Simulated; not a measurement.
# BaF₂: the dielectric function

Frankdicksonite (BaF₂) in the cubic space group Fm3̄m, with a = 6.200 Å. The program computed the response with PBEsol, for independent particles, on a mesh of 10 × 10 × 10 k-points with the bands interpolated in between, with Gaussian lines of 0.17 eV full width.

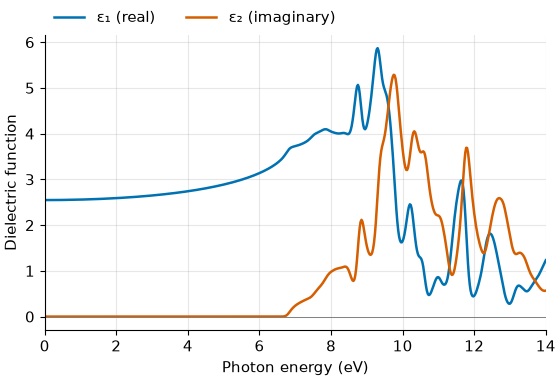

The curve of ε₁ starts from ε∞ = 2.55, which gives a refractive index of 1.60 for light well below the gap. ε₂ is largest at 9.8 eV, where it reaches 5.29, with further clear peaks at 10.3, 11.8 and 12.7 eV. The smallest vertical gap is 6.80 eV.

The attraction between electron and hole is left out; with a gap this wide it binds excitons that shape the first part of a measured spectrum. Local fields are left out too. PBEsol as a rule gives too small a gap, so direct absorption probably starts at a higher energy in the real crystal.

Cost of the run (SCF, optical response and bands, PBEsol, BaF2, 3 atoms, k-mesh 6×6×6, cutoff 420 eV, dense mesh 10×10×10): 8.7 s of wall time on 4 threads of Arm Neoverse V1, shared host.
